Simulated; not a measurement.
## Ga2O3 (C2/m): the host for defect calculations

Aim: the runs on the perfect crystal Ga2O3 (C2/m) that a defect calculation needs first.

Program: an electronic-structure code. Level of theory: plane-wave PAW DFT, PBEsol; relaxation of the host's cell and atoms; PAW set soft_1, in the first sound run; inputs show where later runs differ. Results are calculated unless marked as measured.

## Step 1: Starting point

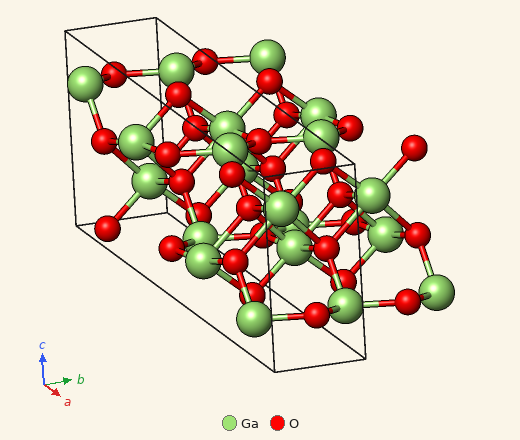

The starting structure, seen slightly off an axis (gallium green, oxygen red). 1×2×1 cells are drawn. This picture shows the conventional cell, with its axes. Some periodic images of atoms are drawn too.

## Step 2: Host cell relaxation

Cell and atoms are relaxed together, until forces and stress fall under their thresholds.

Input file cell/input.yaml:

```yaml
crystal:
  lattice:
    - [6.1402367, -1.5237837, 0.0]
    - [6.1402367, 1.5237837, 0.0]
    - [-1.3841309, 0.0, 5.6503489]
  atoms:
    - { symbol: Ga, position: [0.3411617, 0.3411617, 0.68526966] }
    - { symbol: Ga, position: [0.6588383, 0.6588383, 0.31473034] }
    - { symbol: Ga, position: [0.9095256, 0.9095256, 0.205214] }
    - { symbol: Ga, position: [0.0904744, 0.0904744, 0.794786] }
    - { symbol: O, position: [0.50353087, 0.50353087, 0.74333591] }
    - { symbol: O, position: [0.49646913, 0.49646913, 0.25666409] }
    - { symbol: O, position: [0.82662894, 0.82662894, 0.43676984] }
    - { symbol: O, position: [0.17337106, 0.17337106, 0.56323016] }
    - { symbol: O, position: [0.16450498, 0.16450498, 0.10915408] }
    - { symbol: O, position: [0.83549502, 0.83549502, 0.89084592] }
basis:
  ecutwfc: 420
  xc_grid: 2
hamiltonian:
  xc: pbesol
  pseudopotentials: { kind: paw, paw: { folder: soft_1 }, xc_functional: pbe }
kpoints:
  mp_grid: { grid: [9, 9, 5] }
scf:
  occupations: { method: fixed }
  max_iter: 100
relax:
  f_tol: 0.005
  max_steps: 60
  cell: {}
output:
  forces: true
  stress: true
checkpoint:
  write: "../cell.run"
  compress: false
  write_wavefunctions: false
  write_every: 100000
```

On the command line:

```sh
> dft run input.yaml --threads 32 --pin off --max-ram 84787MiB --backend cuda --events-out ev --progress --plain --runs-dir out --max-vram 78GiB
```

Numbers of over 12 decimals in the logs are rounded to 6 here.

The program printed:

```text
[... repeated set-up lines and file paths are left out, and long positions are rounded to six places ...]
basis.fft_grid_basis auto: the FFT boxes are laid along the combinations [[1, -1, 0], [0, 1, 0], [0, 0, 1]] of the cell's own vectors, 3.048, 6.326 and 5.817 Å long. The dense box has 24×45×40 points. [...]
Engine: dft, aarch64-unknown-linux-gnu
Pseudopotentials: kind: paw
Pseudopotential: Ga, paw, valence charge 13, recommended cutoff 420 eV (normal), soft_1/Ga.paw
Pseudopotential: O, paw, valence charge 6, recommended cutoff 420 eV (normal), soft_1/O.paw
Functional definition: PBEsol
  exchange = pbesol_x
  correlation = pbesol_c
[...]
Crystal: 10 atoms, lattice volume = 105.734 Å³
Basis set: ecut = 420 eV, 2047 PW (Γ), FFT grids on a1−a2, a2, a3, exchange–correlation on 48×90×80 points (8 copies of the dense FFT grid, shifted against one another)
Bands: 54, of which v1, the nominal top of the filled ones, is band 44 counted from 1 (43 counted from 0)
Symmetry: 4 space group operations
Space group: C2/m (ITA 12), of the structure as read, at distance tolerance 4.7e-5 Å
k-points: 115 of 405
Non-local potential: Ga, projectors of the file, l = 0: 2, l = 1: 2, l = 2: 3, l = 3: 1
Non-local potential: O, projectors of the file, l = 0: 2, l = 1: 2, l = 2: 1
PAW form: soft (Blöchl's): semilocal exchange-correlation on the pseudo side does not see the compensation charge
PAW frozen core: Ga, regenerated for the run's functional, and the local potential with it (the file was generated under x = pbe(κ = 0.804, μ = 0.219515), c = pbe(β = 0.066725))
PAW frozen core: O, regenerated for the run's functional, and the local potential with it (the file was generated under x = pbe(κ = 0.804, μ = 0.219515), c = pbe(β = 0.066725))
PAW one-centre angular grid: Ga, 590 points (default); XC on 64 Gauss nodes
PAW one-centre angular grid: O, 110 points (default); XC on 64 Gauss nodes
Initial density: superposition of atomic densities (chi_scale 0.1, normalization cell, long waves kept (reshape's long-wave potential 0.03 eV rms))
Initial wavefunctions: pseudopotential atomic-orbital guess
[...]
Functional: x = pbesol(κ = 0.804, μ = 0.123457), c = pbesol(β = 0.046)
SCF iter   1: F=—  HF=-18344.095752 eV  |Δ(HF+E_count)|=         —  Δρ=1.16e-1  dr2=6.45e0  Hψ=17754
preconditioner: auto → Resta (q_TF=auto, 2.646 Å⁻¹)  ε∞=4.3  [insulator: Δε(μ)=2.633 eV  Ē_g=18.692 eV  n_scr=34 (ndim 8)  ℏωp=33.9 eV  f_vac=0.000  ε∞_Penn≈4.3]
SCF iter   2: F=—  HF=-18342.458576 eV  |Δ(HF+E_count)|=    1.64e0  Δρ=5.24e-2  dr2=1.36e0  Hψ=11931
SCF iter   3: F=—  HF=-18341.930034 eV  |Δ(HF+E_count)|=   5.29e-1  Δρ=1.52e-2  dr2=1.80e-1  Hψ=9556
automatic band count: iteration 3 solves 52 bands in place of 54: the levels show a gap, and the empty bands left out lie too high to hold charge; the band table lists the bands solved (type scf.n_extra_bands for more)
SCF iter   4: F=—  HF=-18341.852786 eV  |Δ(HF+E_count)|=   7.72e-2  Δρ=4.56e-3  dr2=1.75e-2  Hψ=10298
[...]
SCF iter   7: F=—  HF=-18341.865986 eV  |Δ(HF+E_count)|=   1.01e-4  Δρ=2.03e-4  dr2=3.48e-5  Hψ=10629
automatic band count: iteration 7 solves 51 bands in place of 52: the levels show a gap, and the empty bands left out lie too high to hold charge; the band table lists the bands solved (type scf.n_extra_bands for more)
SCF iter   8: F=—  HF=-18341.866351 eV  |Δ(HF+E_count)|=   3.65e-4  Δρ=9.54e-5  dr2=6.73e-6  Hψ=10612
[...]
SCF iter  10: F=-18341.866350 eV  HF=-18341.866350 eV  |Δ(HF+E_count)|=   1.21e-7  Δρ=5.59e-6  dr2=2.60e-8  Hψ=21224
SCF 1 converged in 10 iterations: F = -18341.866350 eV  dr2 = 2.60e-8
  greatest PAW one-centre occupation: 0.998 electrons in one spin orbital (limit 2), on the Ga atom at site 0 (counted from 0), in its partial waves of l = 2
relax step   1: F+E_penalty+E_count = -18341.86635041 eV  Δ(F+E_penalty+E_count) = +0.000e0 eV  max|allowed force component| = 6.936e-2 eV/Å  Δτ_max = 0.0000 Å  P = -0.157 GPa  Ω = 105.734 Å³  (10 SCF iters, dr2 threshold 1.00e-7 eV, accepted)
[... the SCF cycles and remarks between the steps are left out from here to the last step ...]
relax step   2: F+E_penalty+E_count = -18341.86738102 eV  Δ(F+E_penalty+E_count) = -1.031e-3 eV  max|allowed force component| = 2.571e-2 eV/Å  Δτ_max = 0.0061 Å  P = -0.024 GPa  Ω = 105.628 Å³  energy of the carried Pulay correction = +3.168e-4 eV  (5 SCF iters, dr2 threshold 3.01e-7 eV, accepted)
relax step   3: F+E_penalty+E_count = -18341.86756738 eV  Δ(F+E_penalty+E_count) = -1.864e-4 eV  max|allowed force component| = 1.169e-2 eV/Å  Δτ_max = 0.0023 Å  P = +0.009 GPa  Ω = 105.598 Å³  energy of the carried Pulay correction = +4.072e-4 eV  (5 SCF iters, dr2 threshold 8.08e-8 eV, accepted)
relax step   4: F+E_penalty+E_count = -18341.86759572 eV  Δ(F+E_penalty+E_count) = -2.834e-5 eV  max|allowed force component| = 4.025e-3 eV/Å  Δτ_max = 0.0017 Å  P = +0.001 GPa  Ω = 105.600 Å³  energy of the carried Pulay correction = +4.012e-4 eV  (6 SCF iters, dr2 threshold 1.56e-8 eV, accepted)
[...]
iter 1 solved again at ethr=2.65e-8 eV; its pass at ethr=3.10e-3 eV (dr2=2.33e-5 eV) is discarded
SCF iter   1: F=—  HF=-18341.866758 eV  |Δ(HF+E_count)|=         —  Δρ=1.30e-5  dr2=3.08e-8  Hψ=35722
[...]
SCF iter   2: F=—  HF=-18341.867153 eV  |Δ(HF+E_count)|=   3.95e-4  Δρ=6.71e-6  dr2=1.13e-8  Hψ=10626
SCF iter   3: F=—  HF=-18341.867153 eV  |Δ(HF+E_count)|=   8.87e-9  Δρ=2.65e-6  dr2=1.45e-9  Hψ=10201
SCF iter   4: F=—  HF=-18341.867153 eV  |Δ(HF+E_count)|=   1.25e-9  Δρ=4.05e-7  dr2=1.28e-10  Hψ=10553
SCF iter   5: F=-18341.867153 eV  HF=-18341.867153 eV  |Δ(HF+E_count)|=  3.27e-11  Δρ=1.60e-7  dr2=2.71e-11  Hψ=29546
SCF 5 converged in 5 iterations: F = -18341.867153 eV  dr2 = 2.71e-11
relax step   5: F+E_penalty+E_count = -18341.86715300 eV  Δ(F+E_penalty+E_count) = +4.427e-4 eV  max|allowed force component| = 4.038e-3 eV/Å  Δτ_max = 0.0000 Å  P = -0.006 GPa  Ω = 105.600 Å³  stress off target by 1.53e-2 GPa  SCF on the basis re-selected at this cell (its energy is not comparable with the rows above)  (5 SCF iters)
basis re-selected at this cell: Δ(F+E_penalty+E_count) = +4.427e-4 eV, ΔP = -0.007 GPa vs the last step (what re-selecting the basis moved, of the pressure what is left beyond the Pulay correction that the steps carried, after the strain that the cell walked [...]
SCF converged after 5 iterations
Free energy (F): -18341.867153 eV
Harris-Foulkes:  -18341.867153 eV  (|F-HF|=1.09e-11)
Internal energy: -18341.867153 eV  (E = F + TS)
E sigma→0 (E₀):  -18341.867153 eV
Fermi energy:    7.896301 eV
--- Per-component energies (eV) ---
  E_band       = -117.497854
  E_kinetic    = 1459.548086
  E_local      = -7006.174224  (includes V_loc(G=0)·N_el)
  E_nonlocal   = -27.710326
  E_hartree    = 4086.600159
  E_xc         = -669.816607
  E_vxc        = -762.543904  (∫ρ·V_xc dr)
  E_paw        = -8788.293074  (= ΣΔE_a)
  E_vpaw       = -1953.821545  (= ΣTr[D̂ρ^β])
  E_aug_tail   = 0.003682  (compensation charges beyond the density's cutoff)
  E_ewald      = -7399.688492
  E_core_change = 3.663644  (= ΣΔE_core)
  E_smearing   = -0.000000  (= −TS)
  E_closure    = -0.000000  (closes the sum)
  Σ components = -18341.867153   (vs F -18341.867153, Δ=0.00e0)
--- Forces (eV/Å), atoms counted from 1 ---
  atom   1  Ga    -0.00226740     0.00000000     0.00403790
  atom   2  Ga     0.00226740     0.00000000    -0.00403790
  atom   3  Ga     0.00247832     0.00000000     0.00227103
  atom   4  Ga    -0.00247832     0.00000000    -0.00227103
  atom   5  O     -0.00026092     0.00000000     0.00039603
  atom   6  O      0.00026092     0.00000000    -0.00039603
  [... 4 more lines of this table ...]
  max |Σ_I F_I| component: 8.67e-19 eV/Å
--- Stress (GPa, compression-positive) ---
       -0.003692       0.000000      -0.013438
        0.000000      -0.014087       0.000000
       -0.013438       0.000000       0.000169
  P = ⅓ Tr σ = -0.0059 GPa (-0.059 kbar)
--- Band table (eV; the first three rows and the last of 115) ---
  k-point 0: bands = ["-10.9315", "-9.7516", "-9.7327", "-9.6286", "-9.1420", "-9.1359", "-5.0401", "-5.0069", "-5.0015", "-4.9521", [... rest cut ...]
  k-point 1: bands = ["-10.8599", "-9.8945", "-9.7385", "-9.5627", "-9.2017", "-9.0918", "-5.0289", "-5.0082", "-5.0025", "-4.9503", [... rest cut ...]
--- Relaxed structure (4 steps of the walk, 4 accepted, 1 SCFs on fresh bases) ---
  F+E_penalty+E_count = -18341.86715300 eV   max|allowed force component| = 4.038e-3 eV/Å   (the final SCF, on the basis selected at the relaxed cell)
  cell:  # Å, volume = 105.5998 Å³
    - [6.138979, -1.523649, 0.00393443]
    - [6.138979, 1.523649, 0.00393443]
    - [-1.380227, -3.3618280307896437e-19, 5.643958]
  atoms:
    - { symbol: Ga, position: [0.341276, 0.341276, 0.685440] }
    - { symbol: Ga, position: [0.658724, 0.658724, 0.314560] }
    - { symbol: Ga, position: [0.909492, 0.909492, 0.204603] }
    - { symbol: Ga, position: [0.090508, 0.090508, 0.795397] }
    - { symbol: O, position: [0.503788, 0.503788, 0.744085] }
    - { symbol: O, position: [0.496212, 0.496212, 0.255915] }
  [... 4 more lines of this table ...]
```

The job ended after 4.4 s (1 × NVIDIA GB200 with 32 threads of Arm Neoverse V2, shared host; peak memory 1.1 GiB; 18 s of CPU time).

Relaxation path:

```
step  energy less that of the first step (eV)  largest force component (eV/Å)  pressure (GPa)  volume (Å³)
   1                                   0.0000                          0.0694           -0.16       105.73
   2                                  -0.0010                          0.0257           -0.02       105.63
   3                                  -0.0012                          0.0117            0.01       105.60
   4                                  -0.0012                          0.0040            0.00       105.60
  5*                                  -0.0008                          0.0040           -0.01       105.60
```

Relaxation steps marked * repeat the geometry before them on a plane-wave basis chosen anew for their cell, so energy and pressure can jump there.

Forces are held to the 4 operations that the run works with; a distortion that breaks them can't arise in this run.

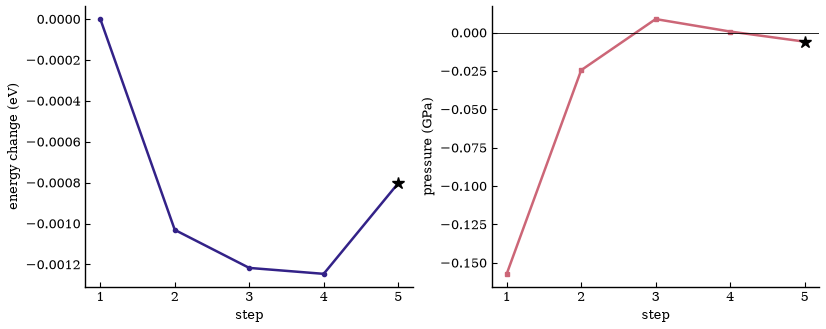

Energy and pressure along the relaxation. Stars mark steps on a basis chosen anew.

```
     cell as run  before   after  change
           a (Å)   6.326   6.325  -0.0 %
           b (Å)   6.326   6.325  -0.0 %
           c (Å)   5.817   5.810  -0.1 %
           α (°)  103.35  103.29  -0.1 %
           β (°)  103.35  103.29  -0.1 %
volume (Å³/atom)   10.57   10.56  -0.1 %
```

This step gave:

| Property | Result |
| --- | --- |
| pressure | -0.005870 GPa |

## Step 3: Dielectric tensors of the host

The response to a uniform electric field gives the electronic dielectric tensor.

This step: plane-wave PAW DFPT, PBEsol; dielectric tensors, Born charges and zone-centre modes of the host; PAW set soft_1.

Input file eps/input.yaml:

```yaml
crystal:
  lattice:
    - [6.1389790983, -1.5236491004, 0.0039344338]
    - [6.1389790983, 1.5236491004, 0.0039344338]
    - [-1.3802268796, 0.0, 5.6439576092]
  atoms:
    - { symbol: Ga, position: [0.3412764858, 0.3412764858, 0.6854403771] }
    - { symbol: Ga, position: [0.6587235142, 0.6587235142, 0.3145596229] }
    - { symbol: Ga, position: [0.9094922641, 0.9094922641, 0.2046026177] }
    - { symbol: Ga, position: [0.0905077359, 0.0905077359, 0.7953973823] }
    - { symbol: O, position: [0.5037884346, 0.5037884346, 0.7440849188] }
    - { symbol: O, position: [0.4962115654, 0.4962115654, 0.2559150812] }
    - { symbol: O, position: [0.8267873152, 0.8267873152, 0.4372393251] }
    - { symbol: O, position: [0.1732126848, 0.1732126848, 0.5627606749] }
    - { symbol: O, position: [0.1652740744, 0.1652740744, 0.1095265368] }
    - { symbol: O, position: [0.8347259256, 0.8347259256, 0.8904734632] }
basis:
  ecutwfc: 420
hamiltonian:
  xc: pbesol
  pseudopotentials: { kind: paw, paw: { folder: soft_1 }, xc_functional: pbe }
kpoints:
  mp_grid: { grid: [8, 8, 4] }
scf:
  occupations: { method: fixed }
  max_iter: 100
phonons:
  method: dfpt
  dielectric: true
  rigid_motions: translations
```

The program printed:

```text
[...]
Crystal: 10 atoms, lattice volume = 105.600 Å³
Basis set: ecut = 420 eV, 2045 PW (Γ), exchange–correlation on 90×90×80 points (8 copies of the dense FFT grid, shifted against one another)
Bands: 54, of which v1, the nominal top of the filled ones, is band 44 counted from 1 (43 counted from 0)
Symmetry: 4 space group operations
k-points: 132 of 256 (irreducible under 1 space group operation, time reversal used)
[...]
SCF iter   1: F=—  HF=-18344.096144 eV  |Δ(HF+E_count)|=         —  Δρ=1.16e-1  dr2=6.45e0  Hψ=20872
[...]
SCF iter   2: F=—  HF=-18342.459636 eV  |Δ(HF+E_count)|=    1.64e0  Δρ=5.24e-2  dr2=1.36e0  Hψ=13819
[...]
SCF iter  13: F=-18341.866998 eV  HF=-18341.866998 eV  |Δ(HF+E_count)|=  2.18e-11  Δρ=1.57e-7  dr2=1.89e-11  Hψ=40550
SCF 1 converged in 13 iterations: F = -18341.866998 eV  dr2 = 1.89e-11
[...]
the response reads at least the filled bands of the reference SCF and the lowest empty band at each k-point, and that SCF's band table does not vouch for those bands. The notice of the band table in this run's record says why
[...]
NSCF: frozen V_eff on 1 k-points
[...]
NSCF: frozen V_eff on 78 k-points, pencils in batches of 32, up to order 216
[...]
DFPT response loops at q = (0, 0, 0) (fractional): preconditioner auto → Resta (q_TF=auto, 2.647 Å⁻¹)  ε∞=5.2 (no band partly filled); β = 1.00, the filter's whole step (`scf.mixing.beta` (0.50) is not read by the response loops at its default; [...]
[...]
DFPT response loops at Γ: preconditioner auto → Resta (q_TF=auto, 2.647 Å⁻¹)  ε∞=5.2 (no band partly filled); β = 1.00, the filter's whole step (`scf.mixing.beta` (0.50) is not read by the response loops at its default; [...]
── the response to a field inside a basis, on 10×10×6 k-points: an SCF that follows is theirs, and a resumed run solves both again ──
[...]
Bands: 45, of which v1, the nominal top of the filled ones, is band 44 counted from 1 (43 counted from 0)
k-points: 165 of 600
[...]
Eigensolver: Dense (165 Hₖ)
SCF iter   1: F=—  HF=-18341.691028 eV  |Δ(HF+E_count)|=         —  Δρ=8.24e-4  dr2=1.70e-4
[...]
SCF 1 converged in 6 iterations: F = -18341.691150 eV  dr2 = 7.46e-9
[...]
SCF converged after 13 iterations
[...]
-1.44588   -0.00000   -0.05883
        -0.00000   -2.10533   -0.00000
        -0.03339   -0.00000   -2.51161
    site 9:
        -1.44588   -0.00000   -0.05883
        -0.00000   -2.10533   -0.00000
        -0.03339   -0.00000   -2.51161
  Z* charge neutrality: 1.995e-2 e pre-enforcement
  solved inside a basis spanned on kpoints, on 10×10×6 k-points, its susceptibility summed on 14×14×8: ε∞ is read to err by 1.7e-2, Z* by 2.1e-2 e (field_mesh: kpoints solves on kpoints); Z* is corrected for what the basis lacks
  optical modes at Γ without the LO–TO term, one row a degenerate level:
      ω (cm⁻¹)  modes    IR ((D/Å)²/amu)
        106.04      1             0.0000
        108.05      1             0.0000
        141.59      1             0.0000
        147.52      1             0.1267
        159.95      1             0.0000
        188.51      1            11.2133
        188.84      1             0.0000
        246.16      1             8.1598
        268.48      1             0.6177
        294.67      1            14.4162
        307.33      1             0.0000
        336.70      1             0.0000
        342.70      1             0.0000
        344.40      1             5.1553
        382.72      1             0.0000
        412.92      1            29.5274
        436.40      1            24.3838
        450.74      1             0.0000
        461.48      1             0.0000
        548.52      1            32.2937
        603.33      1             0.0000
        629.91      1             0.0000
        631.11      1             0.0000
        640.08      1            13.2580
        661.49      1             8.5905
        714.04      1             4.6695
        733.30      1             0.0000
  optical modes at Γ + LO–TO along q̂ = [1.0000, 0.0000, 0.0000]:
      ω (cm⁻¹)  modes    IR ((D/Å)²/amu)
        106.04      1             0.0000
        108.05      1             0.0000
        141.59      1             0.0000
        147.52      1             0.1267
        159.95      1             0.0000
        188.84      1             0.0000
        191.03      1            10.7489
[...]
optical modes at Γ + LO–TO along q̂ = [0.0000, 1.0000, 0.0000]:
      ω (cm⁻¹)  modes    IR ((D/Å)²/amu)
[...]
optical modes at Γ + LO–TO along q̂ = [0.0000, 0.0000, 1.0000]:
      ω (cm⁻¹)  modes    IR ((D/Å)²/amu)
[...]
436.40      1            24.3838
        450.74      1             0.0000
        457.84      1            23.2530
        461.48      1             0.0000
        603.33      1             0.0000
        629.91      1             0.0000
        631.11      1             0.0000
        632.50      1            21.4866
        640.08      1            13.2580
        677.27      1             7.4136
        733.30      1             0.0000
        759.03      1            29.7135
```

It took 29 s on 1 × NVIDIA GB200 with 32 threads; peak memory 5.5 GiB; 5 min of CPU time.

Electronic dielectric tensor:

```
4.10 0.00 0.00
0.00 4.20 0.00
0.00 0.00 4.21
```

Static dielectric tensor:

```
11.09  0.00 -0.77
 0.00 10.92  0.00
-0.77  0.00 13.61
```

The principal values of the electronic dielectric tensor are 4.10, 4.20 and 4.21. The principal values of the static dielectric tensor are 10.87, 10.92 and 13.83.

(Continued in part 2 of 2.)

[Logs are printed without paths, hosts, clocks, repeated set-up lines and the standing remarks that a program may print on its own settings, such as how far it seeks lower states.]

[Hosts, paths, dates, database ids (printed as entryN), source tags and the programs' standing remarks are cut or masked in the printed files.]

[Runs of the host that timed out are not shown.]

[For some hosts the program warned that the k-mesh of the response run may be too coarse for force constants and the static dielectric constant; such warnings are not always shown.]

[The program warned that the k-mesh of a response run behind this text may be too coarse: force constants, and the static dielectric constant and all else formed from them, are not shown converged.]
